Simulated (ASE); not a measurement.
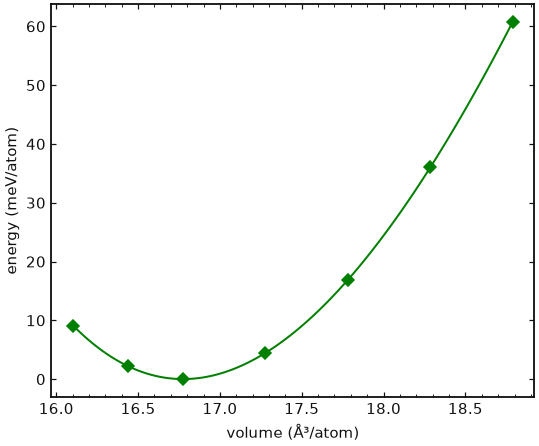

The figure shows the energy against volume for Ag, space group Fm-3m (No. 225).

Structure:
```
Ag
1.0
     0.00000    2.04275    2.04275
     2.04275    0.00000    2.04275
     2.04275    2.04275    0.00000
Ag
1
Cartesian
  0.0000 0.0000 0.0000
```

Calculation (ASE ASE 3.29.0): interatomic potential or force field; energies at scaled volumes of the given cell, shape and fractions fixed unless a setting frees them, counted from the fit's minimum, third-order Birch-Murnaghan fit.

- method: EMT
- potentials: EMT

### How stiff is the solid, and where is its volume at rest?

A third-order Birch–Murnaghan fit gives V0 = 16.77 Å³/atom, B0 = 100 GPa and B′ = 4.8.

The ASE run behind this needed 1.1 s of wall time on one thread of Intel Xeon Platinum 8375C (Ice Lake). The host was shared with other jobs.
